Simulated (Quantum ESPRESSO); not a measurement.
# KMgF₃: infrared lines

KMgF₃ in the cubic space group Pm3̄m, a = 3.988 Å. Zone-centre modes computed with PBEsol in Quantum ESPRESSO, at the computed lattice constants. Each line is drawn with a width of 6 cm⁻¹, chosen for the plot; the lines are those of transverse modes, and the longitudinal ones of polar modes lie higher.

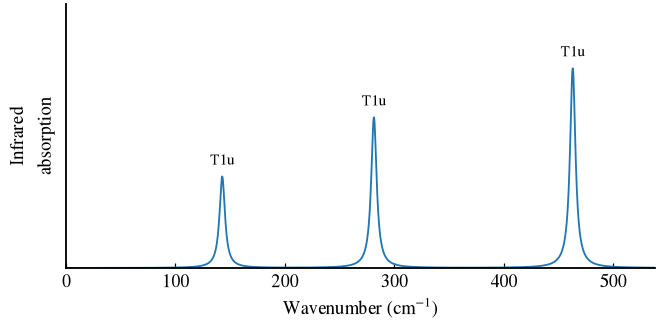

The primitive cell has five atoms, so there are 12 optical modes at the zone centre; they fall on four frequencies. The strongest infrared line is the T1u one at 463.3 cm⁻¹.

| frequency (cm⁻¹) | modes | symmetry | infrared (strongest = 100) |
| --- | --- | --- | --- |
| 142.8 | 3 | T1u | 46 |
| 180.6 | 3 | T2u | 0 |
| 281.5 | 3 | T1u | 75 |
| 463.3 | 3 | T1u | 100 |

Measured cost of this study's runs, whether or not they are used above (PBEsol, KMgF3, 5 atoms, k-mesh 6×6×6, cutoff 84 Ry), on shared hosts:

| program | run | hardware | wall time |
| --- | --- | --- | --- |
| Quantum ESPRESSO's pw.x | SCF | 4 MPI ranks of Intel Xeon at 2.70GHz | 13 s |
| Quantum ESPRESSO's ph.x | phonons by linear response | 4 MPI ranks of Intel Xeon at 2.70GHz | 11 min |
| Quantum ESPRESSO's dynmat.x | zone-centre modes, IR and Raman | 1 thread of Intel Xeon at 2.70GHz | 0.76 s |

Each time is that of one step. Some steps read the files of earlier runs, which need not all be listed here.

[This study's Quantum ESPRESSO runs used version 7.5.]
